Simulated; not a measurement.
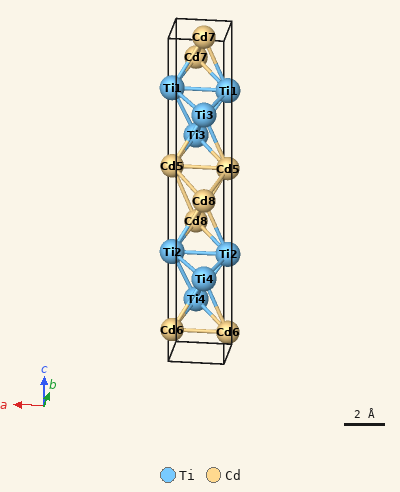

*The structure as given in the input (ball-and-stick view of the cell of the calculation, seen at an oblique angle; atoms are numbered from 1 in the order of the input).*

**Single-point calculation, with input and output: TiCd**

The run: single-point calculation of TiCd (P4/nmm, 8 atoms in the cell). Method and program: DFT PBEsol, scalar-relativistic, plane waves, PAW, no spin polarisation.

The structure derives from an entry of the Crystallography Open Database. Figures and captions count atoms from 1; the log counts them from 0 in places.

Output:
```
Engine: dft, aarch64-unknown-linux-gnu
Pseudopotentials: kind: paw
Pseudopotential: Ti, paw, valence charge 12, recommended cutoff 420 eV (normal), Ti.paw
Pseudopotential: Cd, paw, valence charge 20, recommended cutoff 420 eV (normal), Cd.paw
Functional definition: PBEsol
  exchange = pbesol_x
  correlation = pbesol_c
Crystal: 8 atoms, lattice volume = 143.423 Å³
Basis set: ecut = 520 eV, 3889 PW (Γ), exchange–correlation on 48×48×270 points (8 copies of the dense FFT grid, shifted against one another)
Bands: 77, of which v1, the nominal top of the filled ones, is band 64 counted from 1 (63 counted from 0)
Symmetry: 16 space group operations
Space group: P4/nmm (ITA 129), of the structure as read, at distance tolerance 5.2e-5 Å
k-points: 56 of 507
Non-local potential: Ti, projectors of the file, l = 0: 3, l = 1: 2, l = 2: 3, l = 3: 1
Non-local potential: Cd, projectors of the file, l = 0: 3, l = 1: 2, l = 2: 2, l = 3: 1
PAW form: soft (Blöchl's): semilocal exchange-correlation on the pseudo side does not see the compensation charge
PAW frozen core: Ti, regenerated for the run's functional, and the local potential with it (the file was generated under x = pbe(κ = 0.804, μ = 0.2195149727645171), c = pbe(β = 0.06672455060314922))
PAW frozen core: Cd, regenerated for the run's functional, and the local potential with it (the file was generated under x = pbe(κ = 0.804, μ = 0.2195149727645171), c = pbe(β = 0.06672455060314922))
PAW one-centre angular grid: Ti, 590 points (default); XC on 64 Gauss nodes
PAW one-centre angular grid: Cd, 590 points (default); XC on 64 Gauss nodes
Initial density: superposition of atomic densities (neutral atoms: chi_scale 0, normalization atom), corrected by the library's trained network
Initial wavefunctions: pseudopotential atomic-orbital guess
Functional: x = pbesol(κ = 0.804, μ = 0.12345679012345678), c = pbesol(β = 0.046)
SCF iter   1: F=—  HF=-42632.551491 eV  |F-HF|=—  |Δ(HF+E_count)|=         —  Δρ=8.78e-3  dr2=1.76e-1  ethr=1.77e-3  ⟨swp⟩=5.0  Hψ=12924  notcnv=0
preconditioner: auto → Kerker (q_TF=auto, 2.677 Å⁻¹)  [metal: Δε(μ)=0.057 eV  Ē_g=8.092 eV  σ=0.150 eV  W_gap=0.21  n_scr=50 (ndim 8)  ℏωp=24.8 eV  f_vac=0.000  D(μ)=4.42/eV (n_scr^D=32)]
SCF iter   2: F=—  HF=-42632.529915 eV  |F-HF|=—  |Δ(HF+E_count)|=   2.16e-2  Δρ=3.75e-3  dr2=5.63e-2  ethr=1.37e-4  ⟨swp⟩=1.1  Hψ=5207  notcnv=0  defer=1
SCF iter   3: F=—  HF=-42632.525323 eV  |F-HF|=—  |Δ(HF+E_count)|=   4.59e-3  Δρ=9.19e-4  dr2=7.67e-3  ethr=4.40e-5  ⟨swp⟩=1.6  Hψ=4449  notcnv=0  defer=1
SCF iter   4: F=—  HF=-42632.524971 eV  |F-HF|=—  |Δ(HF+E_count)|=   3.52e-4  Δρ=2.76e-4  dr2=1.19e-3  ethr=5.99e-6  ⟨swp⟩=1.2  Hψ=4121  notcnv=0  defer=1
SCF iter   5: F=—  HF=-42632.524909 eV  |F-HF|=—  |Δ(HF+E_count)|=   6.14e-5  Δρ=1.15e-4  dr2=2.31e-4  ethr=9.31e-7  ⟨swp⟩=1.5  Hψ=4186  notcnv=0  defer=1
SCF iter   6: F=—  HF=-42632.524904 eV  |F-HF|=—  |Δ(HF+E_count)|=   5.19e-6  Δρ=4.63e-5  dr2=4.86e-5  ethr=1.81e-7  ⟨swp⟩=1.2  Hψ=4117  notcnv=0  defer=1
SCF iter   7: F=—  HF=-42632.524950 eV  |F-HF|=—  |Δ(HF+E_count)|=   4.56e-5  Δρ=1.58e-5  dr2=1.97e-6  ethr=3.80e-8  ⟨swp⟩=1.4  Hψ=4179  notcnv=0  defer=1
SCF iter   8: F=—  HF=-42632.524950 eV  |F-HF|=—  |Δ(HF+E_count)|=   1.41e-7  Δρ=3.75e-6  dr2=1.29e-7  ethr=1.54e-9  ⟨swp⟩=2.0  Hψ=4504  notcnv=0  defer=1
SCF iter   9: F=-42632.524950 eV  HF=-42632.524950 eV  |F-HF|=9.74e-9  |Δ(HF+E_count)|=   8.59e-9  Δρ=1.78e-6  dr2=1.08e-8  ethr=7.81e-11  ⟨swp⟩=10.8  Hψ=22642  notcnv=0
SCF 1 converged in 9 iterations: F = -42632.524950 eV  dr2 = 1.08e-8
  greatest PAW one-centre occupation: 1.000 electrons in one spin orbital (limit 2), on the Cd atom at site 6 (counted from 0), in its partial waves of l = 0
```

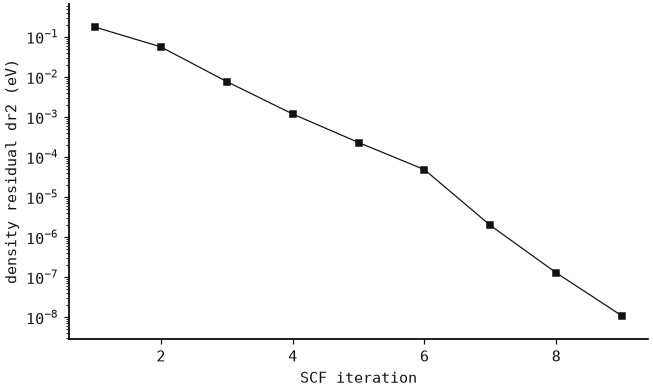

*Convergence of the self-consistent field: density residual dr2 against the SCF iteration.*

The residual falls at every step.

```
SCF converged after 9 iterations
Free energy (F): -42632.524950 eV
Harris-Foulkes:  -42632.524950 eV  (|F-HF|=9.74e-9)
Internal energy: -42632.472632 eV  (E = F + TS)
E sigma→0 (E₀):  -42632.498791 eV
Entropy (-TS):   -0.052318 eV (-6.540 meV/atom)
Fermi energy:    15.333040 eV
--- Per-component energies (eV) ---
  E_band       = -2050.500396
  E_kinetic    = 3112.768214
  E_local      = -15811.579475  (includes V_loc(G=0)·N_el)
  E_nonlocal   = 175.456614
  E_hartree    = 7338.294110
  E_xc         = -1095.071724
  E_vxc        = -1378.854870  (∫ρ·V_xc dr)
  E_paw        = -20135.782352  (= ΣΔE_a)
  E_vpaw       = -2824.887740  (= ΣTr[D̂ρ^β])
  E_aug_tail   = 0.000235  (compensation charges beyond the density's cutoff)
  E_ewald      = -16218.483629
  E_core_change = 1.925376  (= ΣΔE_core)
  E_smearing   = -0.052318  (= −TS)
  E_closure    = -0.000000  (closes the sum)
  Σ components = -42632.524950   (vs F -42632.524950, Δ=0.00e0)
--- Forces (eV/Å), atoms counted from 1 ---
  atom   1  Ti     0.00000000     0.00000000     0.01349518
  atom   2  Ti     0.00000000     0.00000000     0.03153791
  atom   3  Ti     0.00000000     0.00000000    -0.03153791
  atom   4  Ti     0.00000000     0.00000000    -0.01349518
  atom   5  Cd     0.00000000     0.00000000    -0.01091677
  atom   6  Cd     0.00000000     0.00000000     0.66140496
  atom   7  Cd     0.00000000     0.00000000    -0.66140496
  atom   8  Cd     0.00000000     0.00000000     0.01091677
  max |Σ_I F_I| component: 5.20e-17 eV/Å
--- Stress (GPa, compression-positive) ---
        1.283502       0.000000       0.000000
        0.000000       1.283502       0.000000
        0.000000       0.000000       1.551568
  P = ⅓ Tr σ = 1.3729 GPa (13.729 kbar)
--- Band table (eV; the first three rows and the last of 56) ---
  k-point 0: bands = ["-87.5920", "-87.5866", "-87.4900", "-87.4880", "-48.6617", "-48.6495", "-48.6495", "-48.6340", "-48.6340", "-48.6185", "-48.5469", "-48.5456", "-48.5456", "-48.5397", "-48.5397", "-48.5254", "-41.2715", "-41.2715", "-41.1515", "-41.1515", "-17.7641", "-17.7641", "-17.4439", "-17.4439", "-17.4439", "-17.4439", "-17.3602", "-17.3601", "-17.2788", "-17.2788", "-17.2788", "-17.2788", "5.1081", "5.3270", "5.3489", "5.5700", "5.5778", "5.6200", "5.8812", "6.0335", "6.3987", "6.3987", "6.5780", "6.6576", "6.6576", "6.8331", "6.9520", "7.0911", "7.0911", "7.0951", "7.0951", "7.1249", "7.1796", "7.2291", "8.6521", "9.3955", "10.3911", "11.9465", "12.6522", "13.3852", "13.8379", "13.8393", "14.4667", "15.0959", "15.3243", "15.3260", "16.6421", "16.6421", "16.6563", "16.6563", "17.2976", "17.3711", "17.9781", "17.9782", "18.2308", "18.2308", "18.2614"]
  k-point 1: bands = ["-87.5920", "-87.5866", "-87.4900", "-87.4880", "-48.6617", "-48.6495", "-48.6495", "-48.6340", "-48.6340", "-48.6185", "-48.5469", "-48.5456", "-48.5456", "-48.5397", "-48.5397", "-48.5254", "-41.2715", "-41.2715", "-41.1515", "-41.1515", "-17.7641", "-17.7641", "-17.4439", "-17.4439", "-17.4439", "-17.4439", "-17.3601", "-17.3601", "-17.2788", "-17.2788", "-17.2788", "-17.2788", "5.1081", "5.3270", "5.3489", "5.5700", "5.5778", "5.6200", "5.8814", "6.0336", "6.3987", "6.3987", "6.5828", "6.6576", "6.6576", "6.8234", "6.9520", "7.0911", "7.0911", "7.0951", "7.0951", "7.1249", "7.1796", "7.2291", "8.7818", "9.1378", "10.7729", "11.4580", "12.9963", "13.3058", "13.8383", "13.8390", "14.5872", "14.9300", "15.3247", "15.3256", "16.6454", "16.6454", "16.6529", "16.6529", "17.3099", "17.3454", "17.9781", "17.9782", "18.2380", "18.2380", "18.2542"]
  k-point 2: bands = ["-87.5917", "-87.5865", "-87.4897", "-87.4878", "-48.6614", "-48.6533", "-48.6490", "-48.6370", "-48.6339", "-48.6183", "-48.5491", "-48.5471", "-48.5452", "-48.5425", "-48.5395", "-48.5253", "-41.2668", "-41.2668", "-41.1503", "-41.1503", "-17.7600", "-17.7600", "-17.4835", "-17.4835", "-17.4393", "-17.4393", "-17.3459", "-17.3459", "-17.3018", "-17.3018", "-17.2790", "-17.2790", "5.1499", "5.3695", "5.4038", "5.6025", "5.6169", "5.6733", "5.9839", "6.1036", "6.3494", "6.4060", "6.5695", "6.6028", "6.6654", "6.8178", "6.8961", "7.0508", "7.0648", "7.1154", "7.1173", "7.1333", "7.1495", "7.1973", "8.7909", "9.5063", "10.5519", "12.0842", "12.7171", "13.4728", "13.8991", "13.8993", "14.5391", "15.1104", "15.3741", "15.3994", "16.5692", "16.6475", "16.6567", "16.6685", "17.1533", "17.1682", "17.7898", "17.7982", "18.2863", "18.3490", "18.3676"]
  k-point 55: bands = ["-87.5815", "-87.5814", "-87.4812", "-87.4812", "-48.7083", "-48.7082", "-48.6860", "-48.6856", "-48.6302", "-48.6296", "-48.6020", "-48.6020", "-48.5933", "-48.5932", "-48.5264", "-48.5260", "-41.1146", "-41.1146", "-41.1086", "-41.1086", "-17.8608", "-17.8608", "-17.8600", "-17.8600", "-17.6005", "-17.6005", "-17.5902", "-17.5902", "-17.4686", "-17.4686", "-17.4564", "-17.4564", "5.3348", "5.3360", "5.4504", "5.4504", "5.5673", "5.5678", "5.7891", "5.7920", "6.5797", "6.5927", "6.6334", "6.6470", "6.9328", "6.9355", "6.9620", "6.9636", "7.5075", "7.5268", "7.6085", "7.6200", "13.1101", "13.1204", "13.1572", "13.1600", "13.8750", "13.9755", "14.0228", "14.0955", "14.8347", "15.2303", "15.3149", "15.6869", "16.4907", "16.8346", "17.1754", "17.5070", "17.5193", "17.5214", "17.5310", "17.5436", "18.6974", "18.8170", "18.9801", "19.1229", "19.1255"]
```

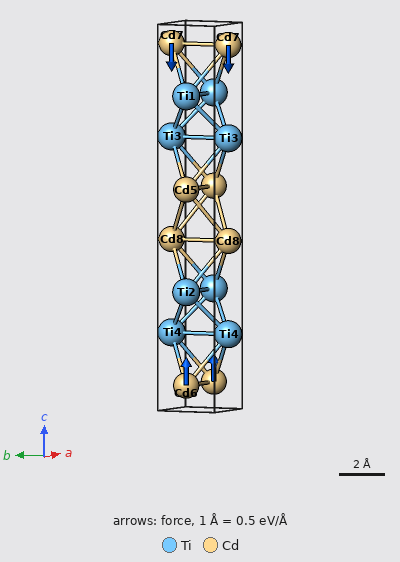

*Forces on the atoms as blue arrows (ball-and-stick view of the cell of the calculation, seen at an oblique angle; atoms are numbered from 1 in the order of the input); the smallest are left out.*

The largest act on Cd6, Cd7 (0.66 eV/Å). The geometry is not a stationary point of this energy.

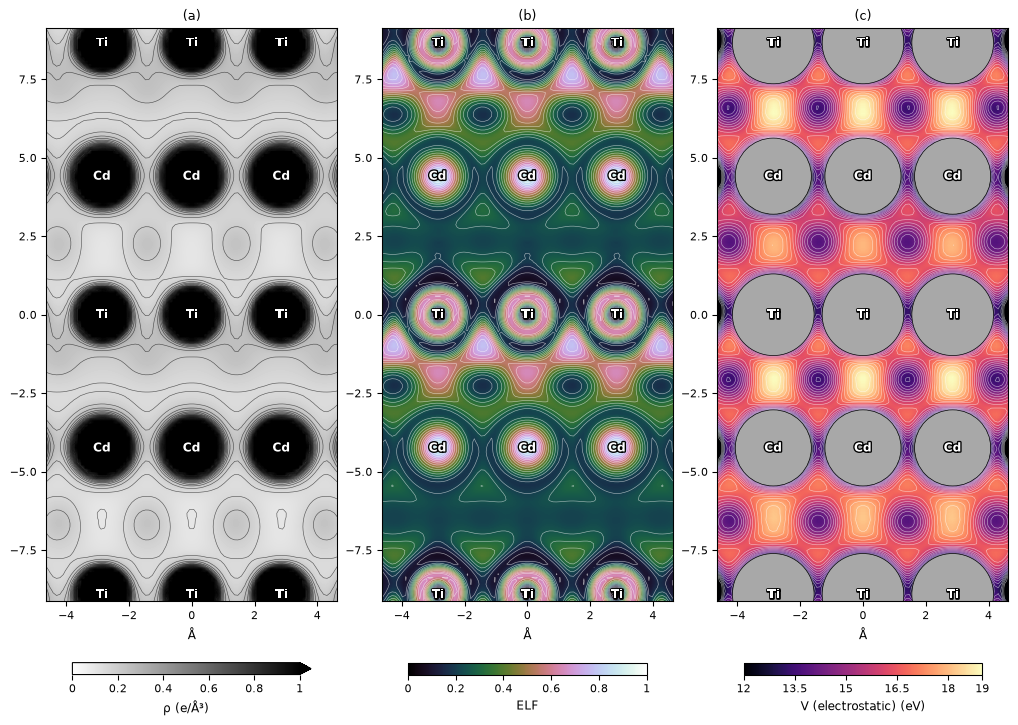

*(a) valence electron density; (b) electron localisation function; (c) electrostatic potential energy of an electron on the (010) plane of the conventional cell. Grey discs, where drawn, cover atomic cores.*

The section cuts through Ti and Cd sites. Cd–Cd (2.86 Å): ρ at the midpoint is about 0.23 e/Å³; the ELF is about 0.20 at the midpoint; no localised pair between them. Ti–Ti (2.86 Å): ρ is about 0.2 e/Å³ halfway; the ELF is about 0.25 at the midpoint (no localised pair between them). Away from the nuclei the density in this plane falls to 0.1 e/Å³ at its lowest.  The strong features right at Ti and Cd lie inside the PAW spheres (semicore, d or f shells) and say nothing about bonding. Outside the cores the potential energy rises away from the atoms and is highest about 2.0 Å from the nearest atoms; outside the discs it spans about 7 eV, and its zero is arbitrary. In a PAW calculation such maps are meaningful between the atoms, not at the nuclei.

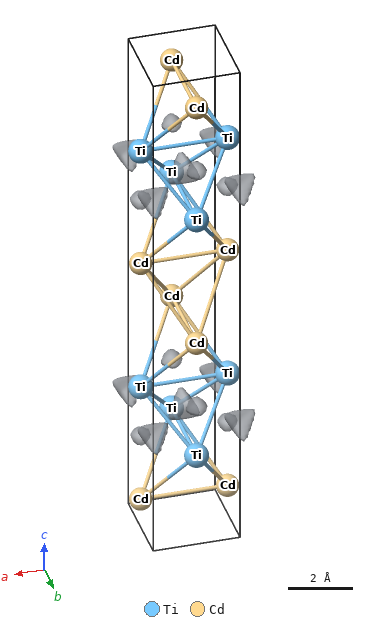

*Isosurface of the ELF at 0.6 (grey), seen at an oblique angle. Core shells and regions of very low density are left out. Sticks mark near contacts. The outline is the cell set on symmetry axes.*

Along the contacts the grid gives the following. Ti–Ti (2.81 Å): the ELF is about 0.25 at the midpoint (no localised pair between them). Cd–Cd (2.86 Å): the ELF is about 0.20 at the midpoint (no shared electron pair).

This output came from the following input.

Input:
```yaml
crystal:
  lattice:
    - [-2.8573410828, 0.0, 0.0]
    - [0.0, -2.8573410828, 0.0]
    - [0.0, 0.0, 17.5669154588]
  atoms:
    - { symbol: Ti, position: [0.0, 0.5, 0.8162968036] }
    - { symbol: Ti, position: [0.0, 0.5, 0.3091811548] }
    - { symbol: Ti, position: [0.5, 0.0, 0.7050501427] }
    - { symbol: Ti, position: [0.5, 0.0, 0.1979344939] }
    - { symbol: Cd, position: [1.0, 0.5, 0.5747816303] }
    - { symbol: Cd, position: [1.0, 0.5, 0.0676659815] }
    - { symbol: Cd, position: [0.5, 1.0, 0.946565316] }
    - { symbol: Cd, position: [0.5, 1.0, 0.4394496672] }
basis:
  ecutwfc: 520.0
kpoints:
  mp_grid: { grid: [13, 13, 3] }
hamiltonian:
  xc: pbesol
  pseudopotentials: { kind: paw }
scf:
  occupations: { method: gaussian, width: 0.15 }
output:
  forces: true
  stress: true
  eigenvalues: true
  write_density: true
  write_potential: true
  elf: true
  volumetric_format: npy
```

Launched with:
```bash
dft run input.yaml --threads 4 --pin off --max-ram 8192MiB --backend cpu --events-out ev --progress --plain --runs-dir out
```

Key numbers:

```json
{"quantity": "outcome", "value": "converged"}
{"quantity": "space group (tolerance 0.01 Å)", "value": "P4/nmm (129)"}
{"quantity": "electrons treated", "value": "128"}
{"quantity": "free energy", "value": "−42632.5249 eV"}
{"quantity": "Fermi energy", "value": "15.333 eV"}
{"quantity": "gap on the k-point mesh", "value": "none (metallic)"}
{"quantity": "pressure", "value": "1.37 GPa"}
{"quantity": "largest force (length of the vector)", "value": "0.661 eV/Å"}
{"quantity": "hardware", "value": "4 threads of Arm Neoverse N1, 98 GiB of memory available, shared host"}
{"quantity": "wall time", "value": "25 s (CPU time 96 s)"}
{"quantity": "peak memory", "value": "0.98 GiB"}
```
